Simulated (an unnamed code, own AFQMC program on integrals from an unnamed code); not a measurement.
# NHO (triplet): quantum Monte Carlo beside coupled cluster at angle O2–N1–H3 = 155.1°, cc-pVDZ, part 2 of 2

unnamed code, Gaussian basis, and an in-house AFQMC program on its integrals; all values are calculated; cc-pVDZ, frozen cores.

## (9) CCSDT(Q) on UHF

in.yaml

```yaml
crystal:
  periodic: [false, false, false]
  atoms:
    - {symbol: N, position_ang: [0.000000, 0.075316, 0.590868]}
    - {symbol: O, position_ang: [0.000000, -0.106445, -0.608500]}
    - {symbol: H, position_ang: [0.000000, 0.643035, 1.448031]}
basis:
  gaussian: {orbitals: cc-pVDZ}
magnetization: {spin_polarized: true, initial_magnetization: 2}
correlation: {method: ccsdt_q, electrons: outside_noble_gas}
```

Command:

```bash
> dft run in.yaml --threads 1 --pin off --events-out ev --progress --plain --max-ram 1382MiB
```

The log of the run (excerpt; [...] marks lines left out):

```text
Functional definition: HF
  name "HF"
  cite "Fock, Z. Phys. 61, 126 (1930) doi:10.1007/BF01340294"
  parent pbe
[...]
551 factors; integrals over basis functions are off by at most 1.2e-7 eV
[...]
mean field -3531.40259858 eV, -129.7766518270 hartree, gradient 2.8e-6 eV, S^2 2.032878; 0 other end points of the search recorded, 0 dependent functions left out
2 core orbitals not correlated: weight in the atoms' cores, before any rotation towards them, 1.000 or more for the frozen orbitals, at most 0.000 for the correlated occupied ones
reference -3531.40259858 eV, -129.7766518270 hartree; 7, 5 occupied and 24, 26 virtual orbitals, 551 factors
second order -8.70944747 eV of doubles, -0.00000000 eV of singles
cycle   1  -8.72404537 eV  change   -1.5e-2 eV  update   8.3e-2
[...]
cycle  16  -9.32737048 eV  change   -3.1e-7 eV  update   7.5e-7
perturbative correction -0.03587406 eV, -0.0013183475 hartree
Total energy: -3540.76584312 eV, -130.1207447174 hartree
```

It took 8.5 s on 1 thread of Intel Xeon 6975P-C (Granite Rapids), shared host; peak memory 0.3 GiB.

From the report: ⟨S²⟩ of the determinant 2.033 (pure triplet: 2.00); correlation -9.3632 eV; T1 0.018; largest double amplitude 0.08.

## (10) Phaseless AFQMC, CISD trial on UHF

It reads the integrals that the CCSD(T) run on this determinant wrote.

Command:

```bash
> afqmc ham --method phaseless --trial cisd --walkers 60 --populations 1 --least-time 40 --time-step 0.005 --steps-per-block 50 --equilibration-blocks 28 --max-blocks 300 --target-error 0.00042 --factor-cut 1e-05 --start spin_pure --seed 4308 --release-times 0.24,0.51,0.99,1.62,2.4 --release-step 0.03 --release-every 4 --taylor-order 6
```

The log of the run:

```text
orbitals 31  electrons 7 5  factors 225 of 309
reference energy -129.77664947 Eh
CCSD correlation -0.33309594 Eh in 12 cycles, weight of the determinant in the CISD state 0.8992
energy of the start -130.107919 Eh
 block  time / (1/Eh)  mean weight  energy / Eh
     1     0.250  0.9977  -130.106766
     2     0.500  1.0014  -130.109223
     3     0.750  0.9998  -130.111113
     4     1.000  1.0009  -130.114435
     5     1.250  1.0016  -130.117210
     6     1.500  1.0009  -130.134351
     7     1.750  1.0019  -130.125514
     8     2.000  0.9997  -130.135527
     9     2.250  0.9982  -130.123061
    10     2.500  0.9984  -130.115876
    17     4.250  0.9989  -130.107746
    25     6.250  0.9988  -130.123688
    33     8.250  0.9987  -130.118435
    41    10.250  0.9980  -130.125588
    49    12.250  1.0000  -130.112248
    57    14.250  0.9996  -130.117036
    65    16.250  1.0071  -130.118914
    73    18.250  1.0014  -130.125965
    81    20.250  1.0051  -130.115592
    89    22.250  0.9999  -130.114915
    97    24.250  1.0004  -130.117343
   105    26.250  0.9971  -130.111211
   113    28.250  0.9989  -130.143208
   121    30.250  0.9996  -130.114317
   129    32.250  0.9989  -130.113333
   137    34.250  1.0012  -130.126558
   145    36.250  0.9999  -130.116477
   153    38.250  0.9984  -130.114703
   161    40.250  1.0042  -130.119355
   169    42.250  0.9972  -130.125675
   177    44.250  1.0010  -130.120887
   185    46.250  1.0001  -130.124998
   193    48.250  1.0011  -130.128615
   201    50.250  0.9988  -130.120152
   209    52.250  1.0028  -130.134750
   217    54.250  0.9970  -130.109238
   225    56.250  1.0002  -130.112302
   233    58.250  1.0017  -130.112775
   241    60.250  0.9984  -130.115024
   249    62.250  1.0025  -130.123744
   257    64.250  1.0005  -130.118494
   265    66.250  0.9991  -130.126898
   273    68.250  0.9996  -130.124544
   281    70.250  1.0047  -130.121545
   289    72.250  0.9988  -130.126139
   297    74.250  0.9990  -130.121672
   305    76.250  0.9992  -130.115362
   313    78.250  0.9980  -130.120416
   321    80.250  1.0010  -130.124480
blocks merged  error / Eh  count
     1  0.000405  300
     2  0.000452  150
     4  0.000480  75
     8  0.000478  37
    16  0.000483  18
    32  0.000440  9
released: time / (1/Eh)  energy / Eh  error  mean overlap
  0.24  -130.119095  0.000532  1.0043
  0.51  -130.120084  0.000545  1.0087
  0.99  -130.119631  0.000601  1.0091
  1.62  -130.120217  0.000757  1.0203
  2.40  -130.120244  0.000860  1.0245
energy -130.119050 +/- 0.000483 Eh
```

Energy -3540.7197 ± 0.0132 eV. Caveats: constraint bias not in the error.

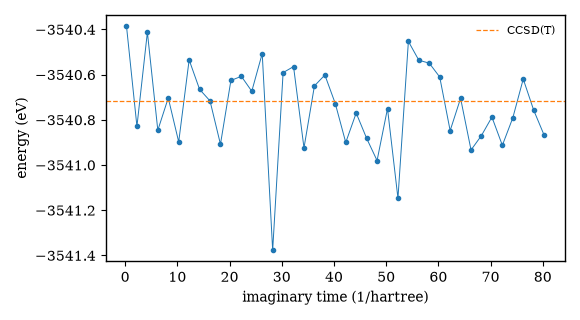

Block energies along the walk.

## (11) Phaseless AFQMC, single-determinant trial on UHF

It reads the integrals that the CCSD(T) run on this determinant wrote.

Command:

```bash
> afqmc ham --method phaseless --trial hf --walkers 120 --populations 1 --least-time 40 --time-step 0.005 --steps-per-block 20 --equilibration-blocks 112 --max-blocks 600 --target-error 0.00126 --factor-cut 1e-05 --start spin_pure --seed 7705 --taylor-order 6
```

The log of the run:

```text
orbitals 31  electrons 7 5  factors 225 of 309
reference energy -129.77664947 Eh
CCSD correlation -0.33309594 Eh in 12 cycles, weight of the determinant in the CISD state 0.8992
energy of the start -129.777618 Eh
 block  time / (1/Eh)  mean weight  energy / Eh
     1     0.100  1.0021  -129.882377
     2     0.200  1.0038  -129.945215
     3     0.300  1.0008  -129.988894
     4     0.400  1.0040  -130.030048
     5     0.500  1.0031  -130.047709
     6     0.600  1.0057  -130.038438
     7     0.700  1.0019  -130.058267
     8     0.800  0.9994  -130.053218
     9     0.900  1.0007  -130.074580
    10     1.000  1.0011  -130.054351
    18     1.800  0.9976  -130.128256
    35     3.500  0.9982  -130.103774
    52     5.200  1.0013  -130.109726
    69     6.900  1.0052  -130.148059
    86     8.600  1.0044  -130.281562
   103    10.300  0.9990  -130.139644
   120    12.000  0.9979  -130.106084
   137    13.700  0.9997  -130.126200
   154    15.400  0.9996  -130.098427
   171    17.100  0.9960  -130.073279
   188    18.800  0.9966  -130.061723
   205    20.500  1.0038  -130.170734
   222    22.200  1.0042  -130.138860
   239    23.900  0.9978  -130.072598
   256    25.600  1.0001  -130.115553
   273    27.300  0.9982  -130.122361
   290    29.000  0.9984  -130.103284
   307    30.700  0.9972  -130.084756
   324    32.400  0.9987  -130.103788
   341    34.100  1.0022  -130.131433
   358    35.800  1.0016  -130.114646
   375    37.500  0.9995  -130.143435
   392    39.200  1.0017  -130.079029
   409    40.900  1.0004  -130.085100
   426    42.600  0.9994  -130.053728
   443    44.300  1.0015  -130.200948
   460    46.000  0.9977  -130.080117
   477    47.700  0.9911  -130.147735
   494    49.400  0.9989  -130.132704
   511    51.100  0.9996  -130.094754
   528    52.800  1.0032  -130.184936
   545    54.500  0.9998  -130.112324
   562    56.200  1.0007  -130.127765
   579    57.900  0.9979  -130.107102
   596    59.600  0.9981  -130.143934
   613    61.300  0.9982  -130.089964
   630    63.000  0.9961  -130.095288
   647    64.700  1.0027  -130.093877
   664    66.400  0.9999  -130.113498
   681    68.100  1.0013  -130.117740
   698    69.800  1.0009  -130.122419
blocks merged  error / Eh  count
     1  0.001347  600
     2  0.001751  300
     4  0.002246  150
     8  0.002793  75
    16  0.003272  37
    32  0.003640  18
    64  0.002970  9
energy -130.114170 +/- 0.003640 Eh
```

Energy -3540.5869 ± 0.0991 eV. Caveats: constraint bias not in the error; error above the target.

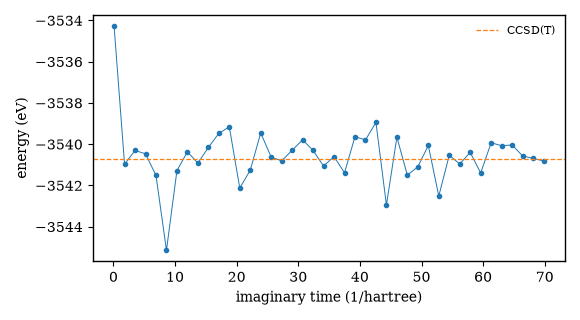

Block energies along the walk.

## (12) Free-projection AFQMC, CISD trial on UHF

It reads the integrals that the CCSD(T) run on this determinant wrote.

Command:

```bash
> afqmc ham --method free --trial cisd --walkers 60 --time-step 0.03 --max-blocks 80 --target-error 0.00042 --factor-cut 1e-05 --seed 5056 --times 0,0.21,0.42,0.81,1.2,1.8,2.4,3 --taylor-order 8
```

The log of the run:

```text
orbitals 31  electrons 7 5  factors 225 of 309
reference energy -129.77664947 Eh
CCSD correlation -0.33309594 Eh in 12 cycles, weight of the determinant in the CISD state 0.8992
repeat  energy at the last time / Eh  error
    10  -130.119374  0.002495
    20  -130.120102  0.001730
    30  -130.120309  0.001399
    40  -130.120705  0.001243
    50  -130.120727  0.001127
    60  -130.120424  0.000981
    70  -130.120853  0.000903
    80  -130.120488  0.000822
time / (1/Eh)  energy / Eh  error  mean overlap
  0.00  -130.109981  0.000346  1.1126
  0.21  -130.117230  0.000393  1.1052
  0.42  -130.118315  0.000396  1.1153
  0.81  -130.119693  0.000403  1.1142
  1.20  -130.119439  0.000451  1.1195
  1.80  -130.119846  0.000618  1.1376
  2.40  -130.121279  0.000843  1.1380
  3.00  -130.120488  0.000822  1.1474
energy -130.120488 +/- 0.000822 Eh
```

Hardware: 1 thread of Intel Xeon 6975P-C (Granite Rapids), shared host.

Energy -3540.7589 ± 0.0224 eV. Caveats: remainder of the start not in the error; error above the target.

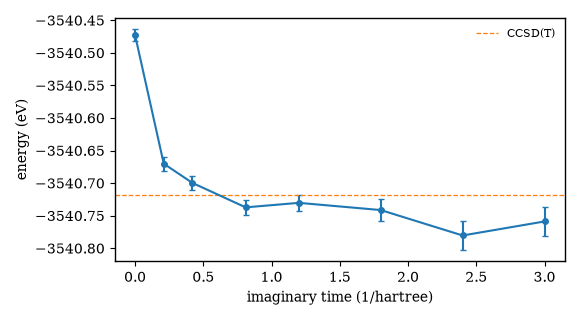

Energy against projection time, with error bars.

## (13) All levels side by side

On the UHF determinant, counted from CCSDT(Q) (a yardstick, not exact):

```
                                                             level  energy (eV)  from CCSDT(Q) (meV)  statistical error (meV)
                                                                HF   -3531.4025              +9363.3                                  
                                                               MP2   -3540.1120               +653.9                                  
                                                              CCSD   -3540.4665               +299.3                                  
                                                           CCSD(T)   -3540.7178                +48.0                                  
                                                          CCSDT(Q)   -3540.7658                  0.0                                  
               Phaseless AFQMC, CISD trial, step 0.005, 60 walkers   -3540.7197                +46.1                     13.2
Phaseless AFQMC, single-determinant trial, step 0.005, 120 walkers   -3540.5869               +178.9                     99.1
          Free-projection AFQMC, CISD trial, step 0.03, 60 walkers   -3540.7589                 +7.0                     22.4
```

The functionals' totals stand on their own zeros and serve differences with other points: PBE -3545.901 eV; r2SCAN -3547.862 eV; PBE0 -3545.763 eV; B3LYP -3549.520 eV; wB97M-V -3548.350 eV; B2PLYP -3546.383 eV.

## (14) What came out

The summary covers parts 1 to 2.

| quantity | value |
| --- | --- |
| CCSD(T) on UHF from CCSDT(Q) | +48.0 meV |
| Phaseless AFQMC, CISD trial on UHF from CCSDT(Q) | +46.1 ± 13.2 meV |
| Phaseless AFQMC, single-determinant trial on UHF from CCSDT(Q) | +178.9 ± 99.1 meV |
| Free-projection AFQMC, CISD trial on UHF from CCSDT(Q) | +7.0 ± 22.4 meV |

In words: On UHF the phaseless walk with the CISD trial lies +46.1 meV from CCSDT(Q), 4 times its error bar. Free projection has no constraint; at the last time it gives +7.0 ± 22.4 meV, and from a start that isn't spin pure other spins can mix in. Error bars are statistical and leave out the constraint, the time step and what remains of the start.
